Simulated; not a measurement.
# Infrared spectrum of AlGaAs₂ from first principles

AlGaAs₂, trigonal, space group R3m (No. 160); a = 4.008 Å and c = 19.631 Å. Zone-centre modes computed with PBEsol by linear response (a plane-wave cutoff of 420 eV and 9 × 9 × 9 k-points), at the computed lattice constants. Each line is drawn with a width of 12 cm⁻¹, chosen for the plot; the lines are those of transverse modes, and the longitudinal ones of polar modes lie higher.

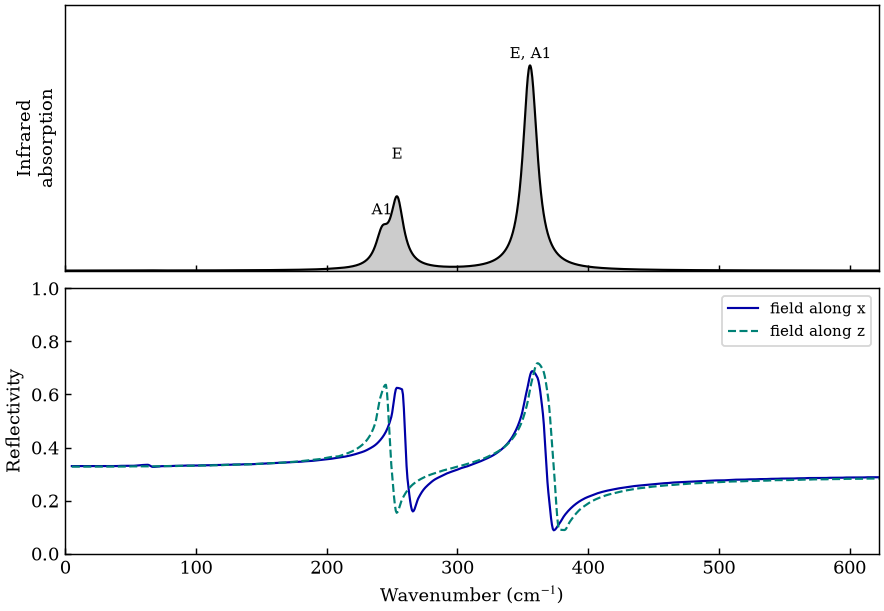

The primitive cell has four atoms, so there are 9 optical modes at the zone centre; they fall on six frequencies. The strongest infrared line is the E one at 354.5 cm⁻¹. The reflectivity treats each mode as an oscillator whose damping is assumed to be 2 % of its frequency.

| frequency (cm⁻¹) | modes | symmetry | infrared (strongest = 100) |
| --- | --- | --- | --- |
| 63.5 | 2 | E | 0.1 |
| 206.7 | 1 | A1 | 0.1 |
| 242.4 | 1 | A1 | 22 |
| 253.9 | 2 | E | 49 |
| 354.5 | 2 | E | 100 |
| 357.6 | 1 | A1 | 58 |

Whether AlGaAs₂ takes this structure at room conditions isn't tested here.

Run time: 2.7 min on 2 threads of AMD EPYC 9R45 (Zen 5), shared host (DFPT phonons, PBEsol, AlGaAs2, 4 atoms, k-mesh 9×9×9, cutoff 420 eV).
